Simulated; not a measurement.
## Charge state +1 of Tl_B in BP (F-43m)

How does the lattice of BP (F-43m) respond to Tl_B at charge +1, and which states lie at the filling edge? The model is a cell of 54 host atoms with 1 B taken out and 1 Tl put in.

Program: an electronic-structure code. Level of theory: plane-wave PAW DFT, r2SCAN; relaxation and single points of a defect supercell at fixed charge in a uniform background. Results are calculated unless marked as measured.

## (1) Starting point

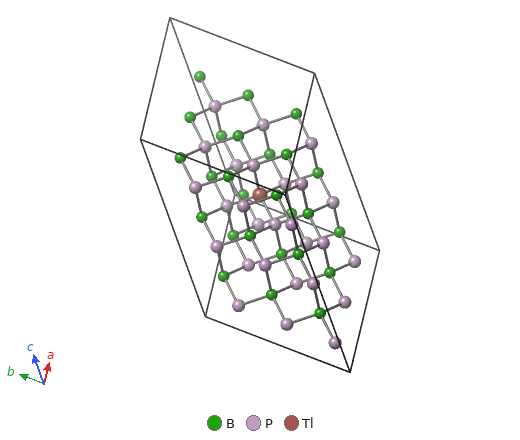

The starting structure, seen from a free direction (boron green, phosphorus pink, thallium brown).

The cell holds 54 atoms: 26 B, 27 P and 1 Tl. Cell: a = 9.623 Å, b = 9.623 Å, c = 9.623 Å, α = 60.0°, β = 60.0°, γ = 60.0°. It derives from BP (space group F-43m). Nearest the centre at fractional (0.667, 0.333, 0.667): Tl47 at 0.00 Å, P22 at 1.96 Å, P40 at 1.96 Å, P24 at 1.96 Å, P28 at 1.96 Å, B41 at 3.21 Å, B35 at 3.21 Å, B29 at 3.21 Å. The cell carries charge +1.

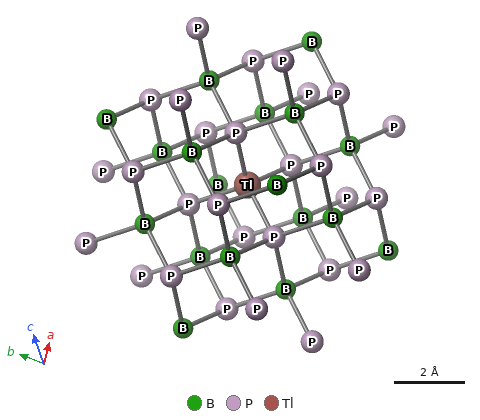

The atoms within 5 Å of the centre.

Screening for the image-charge correction: ε∞ = 9.31, ε0 = 9.42, computed on the host (DFPT, PBEsol, on the r2SCAN cell), and a cell off the functional's own equilibrium shifts the ionic part.

The cell's shortest repeat is 9.6 Å.

Spin is on, and the cell's moment is fixed at 1 μB.

## (2) Geometry, r2SCAN

Each atom starts 0.05 Å or so off its site in a random direction: a symmetric start keeps its symmetry, and would miss off-centre moves and Jahn–Teller distortions. Forces are taken on a 2×2×2 shifted mesh. The cell holds 1 electron fewer than the neutral one, with a uniform background that keeps it neutral on the whole. The electron count is odd, so at least one spin is unpaired; this run locks the moment at 1 μB.

qp1_M1.relax/input.yaml reads:

```yaml
crystal:
  lattice:
    - [0.0, 6.80455623, 6.80455623]
    - [6.80455623, 0.0, 6.80455623]
    - [6.80455623, 6.80455623, 0.0]
  atoms:
    - { symbol: B, position: [0.0, 0.0, 0.0] }
    - { symbol: P, position: [0.25, 0.25, 0.25] }
    - { symbol: B, position: [0.0, 0.0, 0.33333333] }
    - { symbol: P, position: [0.25, 0.25, 0.58333333] }
    - { symbol: B, position: [0.0, 0.0, 0.66666667] }
    - { symbol: P, position: [0.25, 0.25, 0.91666667] }
    - { symbol: B, position: [0.0, 0.33333333, 0.0] }
    - { symbol: P, position: [0.25, 0.58333333, 0.25] }
    - { symbol: B, position: [0.0, 0.33333333, 0.33333333] }
    - { symbol: P, position: [0.25, 0.58333333, 0.58333333] }
    - { symbol: B, position: [0.0, 0.33333333, 0.66666667] }
    - { symbol: P, position: [0.25, 0.58333333, 0.91666667] }
    - { symbol: B, position: [0.0, 0.66666667, 0.0] }
    - { symbol: P, position: [0.25, 0.91666667, 0.25] }
    - { symbol: B, position: [0.0, 0.66666667, 0.33333333] }
    - { symbol: P, position: [0.25, 0.91666667, 0.58333333] }
    - { symbol: B, position: [0.0, 0.66666667, 0.66666667] }
    - { symbol: P, position: [0.25, 0.91666667, 0.91666667] }
    - { symbol: B, position: [0.33333333, 0.0, 0.0] }
    - { symbol: P, position: [0.58333333, 0.25, 0.25] }
    - { symbol: B, position: [0.33333333, 0.0, 0.33333333] }
    - { symbol: P, position: [0.58333333, 0.25, 0.58333333] }
    - { symbol: B, position: [0.33333333, 0.0, 0.66666667] }
    - { symbol: P, position: [0.58333333, 0.25, 0.91666667] }
    - { symbol: B, position: [0.33333333, 0.33333333, 0.0] }
    - { symbol: P, position: [0.58333333, 0.58333333, 0.25] }
    - { symbol: B, position: [0.33333333, 0.33333333, 0.33333333] }
    - { symbol: P, position: [0.58333333, 0.58333333, 0.58333333] }
    - { symbol: B, position: [0.33333333, 0.33333333, 0.66666667] }
    - { symbol: P, position: [0.58333333, 0.58333333, 0.91666667] }
    - { symbol: B, position: [0.33333333, 0.66666667, 0.0] }
    - { symbol: P, position: [0.58333333, 0.91666667, 0.25] }
    - { symbol: B, position: [0.33333333, 0.66666667, 0.33333333] }
    - { symbol: P, position: [0.58333333, 0.91666667, 0.58333333] }
    - { symbol: B, position: [0.33333333, 0.66666667, 0.66666667] }
    - { symbol: P, position: [0.58333333, 0.91666667, 0.91666667] }
    - { symbol: B, position: [0.66666667, 0.0, 0.0] }
    - { symbol: P, position: [0.91666667, 0.25, 0.25] }
    - { symbol: B, position: [0.66666667, 0.0, 0.33333333] }
    - { symbol: P, position: [0.91666667, 0.25, 0.58333333] }
    - { symbol: B, position: [0.66666667, 0.0, 0.66666667] }
    - { symbol: P, position: [0.91666667, 0.25, 0.91666667] }
    - { symbol: B, position: [0.66666667, 0.33333333, 0.0] }
    - { symbol: P, position: [0.91666667, 0.58333333, 0.25] }
    - { symbol: B, position: [0.66666667, 0.33333333, 0.33333333] }
    - { symbol: P, position: [0.91666667, 0.58333333, 0.58333333] }
    - { symbol: Tl, position: [0.66666667, 0.33333333, 0.66666667] }
    - { symbol: P, position: [0.91666667, 0.58333333, 0.91666667] }
    - { symbol: B, position: [0.66666667, 0.66666667, 0.0] }
    - { symbol: P, position: [0.91666667, 0.91666667, 0.25] }
    - { symbol: B, position: [0.66666667, 0.66666667, 0.33333333] }
    - { symbol: P, position: [0.91666667, 0.91666667, 0.58333333] }
    - { symbol: B, position: [0.66666667, 0.66666667, 0.66666667] }
    - { symbol: P, position: [0.91666667, 0.91666667, 0.91666667] }
  host:
    repeats: [3, 3, 3]
    atoms:
      - { symbol: B, position: [0.0, 0.0, 0.0] }
      - { symbol: P, position: [0.75, 0.75, 0.75] }
total_charge: 1
basis:
  ecutwfc: 500
  xc_grid: 2
hamiltonian:
  xc: r2scan
  pseudopotentials: { kind: paw, paw: { folder: soft_1 } }
kpoints:
  mp_grid: { grid: [2, 2, 2], shift: [0.5, 0.5, 0.5] }
magnetization:
  spin_polarized: true
  initial_magnetization: 1
  spin_locking: { lock_magnetization: hard }
scf:
  occupations: { method: fixed }
  max_iter: 100
output:
  forces: true
  charged_corrections:
    epsilon: 9.31
    static_epsilon: 9.42
    defect_position: [0.666667, 0.333333, 0.666667]
relax:
  f_tol: 0.02
  max_steps: 80
  random_displacement: { amplitude: 0.05, seed: 8995 }
checkpoint:
  write: "../qp1_M1.relax.run"
  compress: false
  write_wavefunctions: true
  write_every: 100000
```

Launch:

```sh
$ dft run input.yaml --threads 4 --pin off --max-ram 7536MiB --backend cpu --events-out ev --progress --plain --runs-dir out
```

Numbers of over 12 decimals in the logs are rounded to 6 here.

The log of the run:

```text
[... repeated set-up lines and file paths are left out, and long positions are rounded to six places ...]
Warning: This run holds its total moment fixed (magnetization.spin_locking.lock_magnetization: hard) and mixes its density by anderson or broyden (scf.mixing.algorithm, typed or taken by auto). [...]
Engine: dft, aarch64-unknown-linux-gnu
Pseudopotentials: kind: paw
Pseudopotential: B, paw, valence charge 3, recommended cutoff 500 eV (meta_gga), soft_1/B.paw
Pseudopotential: P, paw, valence charge 5, recommended cutoff 500 eV (meta_gga), soft_1/P.paw
Pseudopotential: Tl, paw, valence charge 13, recommended cutoff 500 eV (meta_gga), soft_1/Tl.paw
Functional definition: r2SCAN
  parameter k0 = 0.174
  parameter k1 = 0.065
  parameter a1 = 4.9479
  exchange = r2scan_x(k0 = k0, k1 = k1, a1 = a1)
  correlation = r2scan_c
Crystal: 54 atoms, lattice volume = 630.129 Å³
Basis set: ecut = 500 eV, 16049 PW (Γ), exchange–correlation on 144×144×144 points (8 copies of the dense FFT grid, shifted against one another)
Bands: 167, of which v1, the nominal top of the filled ones, is band 113 counted from 1 (112 counted from 0)
Symmetry: 1 space group operations
k-points: 4 of 8 (time reversal used)
Non-local potential: B, projectors of the file, l = 0: 2, l = 1: 2, l = 2: 1
Non-local potential: P, projectors of the file, l = 0: 2, l = 1: 2, l = 2: 1
Non-local potential: Tl, projectors of the file, l = 0: 2, l = 1: 2, l = 2: 2, l = 3: 1
PAW form: soft (Blöchl's): semilocal exchange-correlation on the pseudo side does not see the compensation charge
PAW frozen core: B, regenerated for the run's functional (the file was generated under x = pbe(κ = 0.804, μ = 0.219515), c = pbe(β = 0.066725))
PAW frozen core: P, regenerated for the run's functional (the file was generated under x = pbe(κ = 0.804, μ = 0.219515), c = pbe(β = 0.066725))
PAW frozen core: Tl, regenerated for the run's functional (the file was generated under x = pbe(κ = 0.804, μ = 0.219515), c = pbe(β = 0.066725))
PAW one-centre angular grid: B, 302 points (default); XC on 223 of its mesh's 2233 points in the sphere
PAW one-centre angular grid: P, 302 points (default); XC on 160 Gauss nodes
PAW one-centre angular grid: Tl, 590 points (default); XC on 160 Gauss nodes
Initial density: superposition of atomic densities (chi_scale 0.1, normalization cell, long waves kept (reshape's long-wave potential 0.14 eV rms))
Starting moments: Σ|m| = 1 μB on 54 of 54 sites
Initial wavefunctions: pseudopotential atomic-orbital guess
Functional: x = r2scan, c = r2scan; τ floored in thin density (d = 2e-4 eV/Å³)
SCF iter   1: F=—  HF=-36054.977643 eV  |F-HF|=—  |Δ(HF+E_count)|=         —  Δρ=4.23e-2 (↑4.23e-2 ↓4.14e-2)  dr2=4.82e1  dr2_τ=1.38e0  dr2_m=4.13e-3  M=1.000 μB ∫|m|=1.001 μB  β_m=1.20  ethr=3.10e-3  ⟨swp⟩=7.1  Hψ=5303  notcnv=0  defer=396
preconditioner: auto → Resta (q_TF=auto, 2.298 Å⁻¹)  ε∞=4.3  [insulator: Δε(μ)=0.255 eV  Ē_g=12.177 eV  n_scr=136 (ndim 8)  ℏωp=22.2 eV  f_vac=0.000  ε∞_Penn≈4.3]
spin=Collinear: Resta preconditioning applied to the charge; magnetization (m = ρ↑ − ρ↓) channel mixes plain (no charge-response kernel on spin).
SCF iter   2: F=—  HF=-36048.654083 eV  |F-HF|=—  |Δ(HF+E_count)|=    6.32e0  Δρ=2.93e-2 (↑2.93e-2 ↓2.91e-2)  dr2=2.20e1  dr2_τ=4.74e-2  dr2_m=1.76e-4  M=1.000 μB ∫|m|=1.059 μB  β_m=1.20  ethr=3.10e-3  ⟨swp⟩=2.0  Hψ=2053  notcnv=0  defer=407  κ⁻¹=1.0e0(r=1)
SCF iter   3: F=—  HF=-36045.506326 eV  |F-HF|=—  |Δ(HF+E_count)|=    3.15e0  Δρ=1.03e-2 (↑1.02e-2 ↓1.03e-2)  dr2=2.42e0  dr2_τ=9.53e-3  dr2_m=2.31e-4  M=1.000 μB ∫|m|=1.097 μB  β_m=1.20  ethr=3.10e-3  ⟨swp⟩=3.1  Hψ=1889  notcnv=0  defer=415  κ⁻¹=6.2e-2(r=2)
SCF iter   4: F=—  HF=-36045.419605 eV  |F-HF|=—  |Δ(HF+E_count)|=   8.67e-2  Δρ=5.10e-3 (↑5.10e-3 ↓5.07e-3)  dr2=6.82e-1  dr2_τ=1.92e-3  dr2_m=3.82e-5  M=1.000 μB ∫|m|=1.066 μB  β_m=1.20  ethr=1.08e-3  ⟨swp⟩=3.0  Hψ=1832  notcnv=0  defer=418  κ⁻¹=7.2e-3(r=3)
SCF iter   5: F=—  HF=-36045.395279 eV  |F-HF|=—  |Δ(HF+E_count)|=   2.43e-2  Δρ=1.02e-3 (↑9.59e-4 ↓1.02e-3)  dr2=1.73e-2  dr2_τ=4.75e-4  dr2_m=1.45e-4  M=1.000 μB ∫|m|=1.045 μB  β_m=1.20  ethr=3.03e-4  ⟨swp⟩=4.0  Hψ=2264  notcnv=0  defer=419  κ⁻¹=9.0e-5(r=4)
SCF iter   6: F=—  HF=-36045.399061 eV  |F-HF|=—  |Δ(HF+E_count)|=   3.78e-3  Δρ=6.80e-4 (↑6.80e-4 ↓6.55e-4)  dr2=5.98e-3  dr2_τ=1.33e-4  dr2_m=9.39e-6  M=1.000 μB ∫|m|=1.065 μB  β_m=1.20  ethr=7.68e-6  ⟨swp⟩=3.2  Hψ=1839  notcnv=0  defer=420  κ⁻¹=7.2e-5(r=5)
SCF iter   7: F=—  HF=-36045.401871 eV  |F-HF|=—  |Δ(HF+E_count)|=   2.81e-3  Δρ=2.27e-4 (↑2.27e-4 ↓2.16e-4)  dr2=6.79e-4  dr2_τ=1.21e-5  dr2_m=1.74e-5  M=1.000 μB ∫|m|=1.071 μB  β_m=1.20  ethr=2.66e-6  ⟨swp⟩=2.1  Hψ=2247  notcnv=0  defer=420  κ⁻¹=1.1e-5(r=6)
SCF iter   8: F=—  HF=-36045.402238 eV  |F-HF|=—  |Δ(HF+E_count)|=   3.68e-4  Δρ=9.47e-5 (↑9.46e-5 ↓9.47e-5)  dr2=1.36e-4  dr2_τ=1.21e-6  dr2_m=9.29e-7  M=1.000 μB ∫|m|=1.063 μB  β_m=1.20  ethr=3.02e-7  ⟨swp⟩=3.0  Hψ=2112  notcnv=0  defer=420  κ⁻¹=5.0e-6(r=7)
SCF iter   9: F=—  HF=-36045.402320 eV  |F-HF|=—  |Δ(HF+E_count)|=   8.17e-5  Δρ=2.31e-5 (↑2.31e-5 ↓2.18e-5)  dr2=6.95e-6  dr2_τ=2.14e-7  dr2_m=5.90e-7  M=1.000 μB ∫|m|=1.061 μB  β_m=1.20  ethr=4.44e-9  ⟨swp⟩=4.0  Hψ=4978  notcnv=0  κ⁻¹=3.2e-7(r=8)
SCF iter  10: F=—  HF=-36045.402320 eV  |F-HF|=—  |Δ(HF+E_count)|=   1.44e-7  Δρ=1.06e-5 (↑1.04e-5 ↓1.06e-5)  dr2=1.62e-6  dr2_τ=1.01e-7  dr2_m=3.30e-8  M=1.000 μB ∫|m|=1.062 μB  β_m=1.20  ethr=3.09e-9  ⟨swp⟩=4.0  Hψ=3619  notcnv=0  κ⁻¹=1.0e-7(r=8)
SCF iter  11: F=-36045.402319 eV  HF=-36045.402319 eV  |F-HF|=1.54e-7  |Δ(HF+E_count)|=   1.39e-6  Δρ=4.80e-6 (↑4.80e-6 ↓4.57e-6)  dr2=2.73e-7  dr2_τ=2.31e-8  dr2_m=1.35e-8  M=1.000 μB ∫|m|=1.063 μB  ethr=7.20e-10  ⟨swp⟩=3.5  Hψ=3183  notcnv=0
SCF 1 converged in 11 iterations: F = -36045.402319 eV  dr2 = 2.73e-7
  greatest PAW one-centre occupation: 0.955 electrons in one spin orbital (limit 2), on the Tl atom at site 46 (counted from 0), in its partial waves of l = 2
relax step   1: F+E_penalty+E_count = -36045.40231863 eV  Δ(F+E_penalty+E_count) = +0.000e0 eV  max|allowed force component| = 1.235e1 eV/Å  Δτ_max = 0.0000 Å  (11 SCF iters, dr2 threshold 1.00e-5 eV, accepted)
[... the SCF cycles and remarks between the steps are left out from here to the last step ...]
relax step   2: F+E_penalty+E_count = -36054.37018531 eV  Δ(F+E_penalty+E_count) = -8.968e0 eV  max|allowed force component| = 4.818e0 eV/Å  Δτ_max = 0.1990 Å  (7 SCF iters, dr2 threshold 1.00e-4 eV, accepted)
[...]
relax step   9: F+E_penalty+E_count = -36057.66748937 eV  Δ(F+E_penalty+E_count) = -5.519e-6 eV  max|allowed force component| = 9.141e-4 eV/Å  Δτ_max = 0.0010 Å  (7 SCF iters, accepted)
relax step  10: F+E_penalty+E_count = -36057.66748971 eV  Δ(F+E_penalty+E_count) = -3.391e-7 eV  max|allowed force component| = 7.514e-4 eV/Å  Δτ_max = 0.0001 Å  (5 SCF iters, accepted)
SCF iter   1: F=—  HF=-36057.667490 eV  |F-HF|=—  |Δ(HF+E_count)|=         —  Δρ=8.53e-6 (↑3.08e-6 ↓8.53e-6)  dr2=1.24e-6  dr2_τ=1.16e-7  dr2_m=7.61e-8  M=1.000 μB ∫|m|=1.080 μB  β_m=1.20  ethr=2.25e-9  ⟨swp⟩=4.6  Hψ=3613  notcnv=0  defer=420
SCF iter   2: F=—  HF=-36057.667490 eV  |F-HF|=—  |Δ(HF+E_count)|=   4.65e-7  Δρ=6.29e-6 (↑3.62e-6 ↓6.29e-6)  dr2=1.04e-6  dr2_τ=1.07e-9  dr2_m=1.37e-8  M=1.000 μB ∫|m|=1.080 μB  β_m=1.20  ethr=5.52e-10  ⟨swp⟩=2.0  Hψ=2212  notcnv=0  defer=420  κ⁻¹=1.0e0(r=1)
SCF iter   3: F=—  HF=-36057.667490 eV  |F-HF|=—  |Δ(HF+E_count)|=   1.46e-7  Δρ=3.09e-6 (↑3.09e-6 ↓2.36e-6)  dr2=2.28e-7  dr2_τ=6.65e-10  dr2_m=1.19e-9  M=1.000 μB ∫|m|=1.080 μB  β_m=1.20  ethr=4.63e-10  ⟨swp⟩=2.5  Hψ=1832  notcnv=0  defer=420  κ⁻¹=3.9e-1(r=2)
SCF iter   4: F=—  HF=-36057.667490 eV  |F-HF|=—  |Δ(HF+E_count)|=   1.84e-8  Δρ=1.29e-6 (↑1.29e-6 ↓1.18e-6)  dr2=3.93e-8  dr2_τ=3.02e-10  dr2_m=4.19e-9  M=1.000 μB ∫|m|=1.080 μB  β_m=1.20  ethr=4.44e-11  ⟨swp⟩=5.0  Hψ=3592  notcnv=0  κ⁻¹=1.5e-2(r=3)
SCF iter   5: F=-36057.667490 eV  HF=-36057.667490 eV  |F-HF|=6.04e-10  |Δ(HF+E_count)|=   1.26e-8  Δρ=8.00e-7 (↑6.53e-7 ↓8.00e-7)  dr2=8.69e-9  dr2_τ=2.53e-11  dr2_m=1.27e-10  M=1.000 μB ∫|m|=1.080 μB  ethr=1.75e-11  ⟨swp⟩=4.6  Hψ=3641  notcnv=0
SCF 11 converged in 5 iterations: F = -36057.667490 eV  dr2 = 8.69e-9
relax step  11: F+E_penalty+E_count = -36057.66749005 eV  Δ(F+E_penalty+E_count) = -3.453e-7 eV  max|allowed force component| = 7.029e-4 eV/Å  Δτ_max = 0.0001 Å  (5 SCF iters, accepted)
NSCF: frozen V_eff on 4 k-points
the band table was solved once a step of the walk had ended and its energy, with any forces and stress, was formed, with the checks that follow a solve (8109 applications of the Hamiltonian). They found nothing against the state; [...]
iter 1 solved again at ethr=3.86e-12 eV; its pass at ethr=3.10e-3 eV (dr2=8.69e-9 eV) is discarded
SCF iter   1: F=—  HF=-36057.667490 eV  |F-HF|=—  |Δ(HF+E_count)|=         —  Δρ=7.99e-7 (↑6.53e-7 ↓7.99e-7)  dr2=8.68e-9  dr2_τ=2.52e-11  dr2_m=1.26e-10  M=1.000 μB ∫|m|=1.080 μB  β_m=1.20  ethr=3.86e-12  ⟨swp⟩=1.0  Hψ=3736  notcnv=0
SCF iter   2: F=-36057.667490 eV  HF=-36057.667490 eV  |F-HF|=5.17e-10  |Δ(HF+E_count)|=  5.75e-10  Δρ=6.24e-7 (↑5.25e-7 ↓6.24e-7)  dr2=5.68e-9  dr2_τ=1.29e-11  dr2_m=3.86e-11  M=1.000 μB ∫|m|=1.080 μB  ethr=3.86e-12  ⟨swp⟩=2.8  Hψ=2274  notcnv=0
SCF 12 converged in 2 iterations: F = -36057.667490 eV  dr2 = 5.68e-9
NSCF: frozen V_eff on 4 k-points
the band table was solved once a step of the walk had ended and its energy, with any forces and stress, was formed, with the checks that follow a solve (4962 applications of the Hamiltonian). They found nothing against the state; [...]
SCF converged after 2 iterations
Stability not checked: this state was not tested for a lower state beside it, because the mixer in use, unlike msr1, does not test its closes by its own steps (another_mixer; see scf.mixing.algorithm and scf.lower_state_search)
Magnetization: 1.0000 μB (113.0000 up, 112.0000 down)
Absolute magnetization: 1.0847 μB (∫|ρ↑−ρ↓|, with the PAW one-centre terms)
Spin contamination: 0.0018 ħ² per cell (⟨S²⟩ above its minimum at these occupations)
Per-site moments (μB) at R_I (Å): [(0.00118535, 0.807671), (0.022045, 0.796377), (0.0015818, 0.808131), [... 51 left out ...]
Free energy (F): -36057.667490 eV
Harris-Foulkes:  -36057.667490 eV  (|F-HF|=5.17e-10)
Internal energy: -36057.667490 eV  (E = F + TS)
E sigma→0 (E₀):  -36057.667490 eV
Fermi energy:    10.043809 (↑ 9.893960, ↓ 10.043809) eV
--- Per-component energies (eV) ---
  E_band       = 573.855804
  E_kinetic    = 3493.915672
  E_local      = -2630.986137  (includes V_loc(G=0)·N_el)
  E_nonlocal   = 1357.946445
  E_hartree    = 885.898924
  E_xc         = -2882.426762
  E_vxc        = -3035.973448  (∫ρ·V_xc dr)
  E_paw        = -27567.524461  (= ΣΔE_a)
  E_vpaw       = -523.821242  (= ΣTr[D̂ρ^β])
  E_aug_tail   = -0.000009  (compensation charges beyond the density's cutoff)
  E_vtau       = 140.976715  (kinetic-family band-sum trace: ∫τ·v_τ [+ j·A + Jᵃ·Aᵃ] dr)
  E_ewald      = -8712.598477
  E_core_change = -1.892685  (= ΣΔE_core)
  E_smearing   = -0.000000  (= −TS)
  E_closure    = 0.000000  (closes the sum)
  E_deformation_potential = 16.757567  (in the stress; not in F)
  Σ components = -36057.667490   (vs F -36057.667490, Δ=0.00e0)
--- Forces (eV/Å), atoms counted from 1 ---
  atom   1  B      0.00004300    -0.00000473    -0.00003903
  atom   2  P      0.00009745     0.00062695    -0.00027942
  [... 19 atoms left out ...]
  atom  22  P      0.00025041     0.00007054    -0.00054071
  [... 1 atom left out ...]
  atom  24  P      0.00023840     0.00022156    -0.00072550
  atom  25  B     -0.00053310    -0.00046605     0.00069608
  [... 2 atoms left out ...]
  atom  28  P      0.00015469     0.00011828    -0.00069708
  atom  29  B     -0.00002909     0.00004237     0.00029589
  [... 5 atoms left out ...]
  atom  35  B      0.00005487    -0.00018020     0.00033773
  [... 4 atoms left out ...]
  atom  40  P      0.00008061     0.00047223    -0.00034409
  atom  41  B      0.00006075    -0.00015673     0.00017206
  [... 3 atoms left out ...]
  atom  45  B     -0.00011249    -0.00012504     0.00042650
  [... 1 atom left out ...]
  atom  47  Tl    -0.00031221    -0.00053205     0.00054538
  [... 7 atoms left out ...]
  max |Σ_I F_I| component: 1.45e-3 eV/Å
--- Charged-cell corrections in eV (Makov–Payne, q = +1.000 e, ε = 9.420) ---
  F (periodic)     = -36057.667490  (uncorrected; the corrections below are reported, never added to it)
  E_corr1          = +0.257494  (monopole, q²α_M/2εL)
  F Makov-Payne    = -36057.409996  (F + E_corr1; no measured alignment; for a localised charge, not one spread in a band: unchecked)
  no potential alignment in this run, which stands beside a crystal: run the host's input off dft write-host-input, and read the two finished runs by dft place-levels (neither reads a slab, a wire or a sheet, whose cell leaves a vacuum)
--- Band table (eV; the first three rows and the last of 8) ---
  k-point 0 ↑: bands = ["-6.6184", "-5.6084", "-5.1300", "-5.1111", [... 159 left out ...] "15.9714", "16.2300", "16.2302", "16.2507"]
  k-point 1 ↑: bands = ["-6.2872", "-5.9323", "-5.5802", "-5.3470", [... 159 left out ...] "16.0551", "16.1808", "16.2302", "16.2613"]
  [... further k-points left out ...]
--- Relaxed structure (11 steps of the walk, 11 accepted, 0 SCFs on fresh bases) ---
  F+E_penalty+E_count = -36057.66749005 eV   max|allowed force component| = 7.029e-4 eV/Å
  atoms:
    - { symbol: B, position: [0.000553, -0.000257, 0.000619] }
    - { symbol: P, position: [0.250265, 0.250333, 0.249838] }
    [... 19 atoms left out ...]
    - { symbol: P, position: [0.568589, 0.234655, 0.568142] }
    [... 1 atom left out ...]
    - { symbol: P, position: [0.569236, 0.234837, 0.963392] }
    - { symbol: B, position: [0.327904, 0.334135, 0.004168] }
    [... 2 atoms left out ...]
    - { symbol: P, position: [0.569279, 0.629857, 0.568308] }
    - { symbol: B, position: [0.327452, 0.333496, 0.667047] }
    [... 5 atoms left out ...]
    - { symbol: B, position: [0.327971, 0.670497, 0.667714] }
    [... 4 atoms left out ...]
    - { symbol: P, position: [0.963457, 0.235189, 0.568617] }
    - { symbol: B, position: [0.666891, -0.005928, 0.667028] }
    [... 3 atoms left out ...]
    - { symbol: B, position: [0.666888, 0.333476, 0.327628] }
    [... 1 atom left out ...]
    - { symbol: Tl, position: [0.664746, 0.333081, 0.666841] }
    [... 7 atoms left out ...]
```

Wall time 20 min (4 threads of Arm Neoverse N1, shared host); peak memory 3.7 GiB.

[end of part 1 of 2]

[Logs are printed without paths, hosts, clocks, repeated set-up lines and the standing remarks that a program may print on its own settings, such as how far it seeks lower states.]

[Hosts, paths, dates, database ids (printed as entryN), source tags and the programs' standing remarks are cut or masked in the printed files.]

[A defect's name tells the site on which it was built; relaxed atoms can leave that site.]

[For some hosts the program warned that the k-mesh of the response run may be too coarse for force constants and the static dielectric constant; such warnings are not shown here.]
